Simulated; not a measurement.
# Magnons of MnPt₃

MnPt₃ in the cubic space group Pm3̄m, with a = 3.900 Å. Magnons computed with PBEsol, from exchange couplings between the atomic moments.

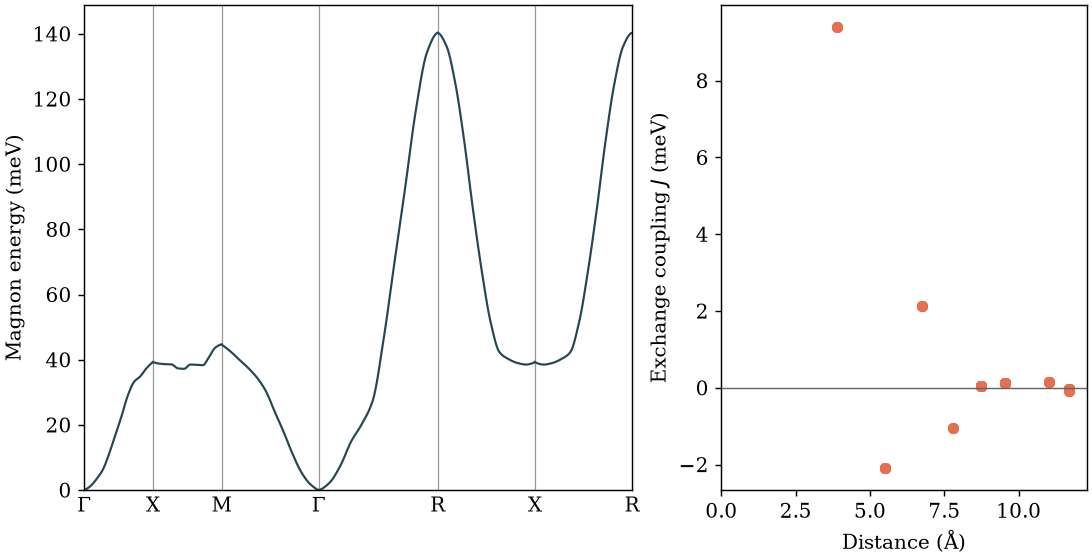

The order computed is ferromagnetic, with moments of 3.74 μB on Mn. Of the magnetic orders that were compared for this material it has the lowest energy; the real crystal may still order differently. The one branch reaches up to 140.3 meV, at R. The right-hand panel shows the strongest couplings. The largest, 9.4 meV between Mn atoms 3.90 Å apart, favours parallel moments. Energies are minus the sum of J e·e′ over all pairs, each counted twice, with unit vectors e. The energy of a magnon is set by couplings divided by the moment that turns. Here that is 4.2 μB an atom, more than the 3.7 μB inside the region counted as the atom: part of the spin density lies outside it. The calculation is adiabatic: no gap from magnetic anisotropy, and no damping, which in a metal can wash out the upper branches.

Run time: 25 min on 4 threads of Arm Neoverse V1, shared host (SCF, exchange couplings and bands, from a saved state, PBEsol, spin-polarised, MnPt3, 4 atoms, k-mesh 12×12×12, cutoff 420 eV). The earlier runs whose files it reads are not counted.
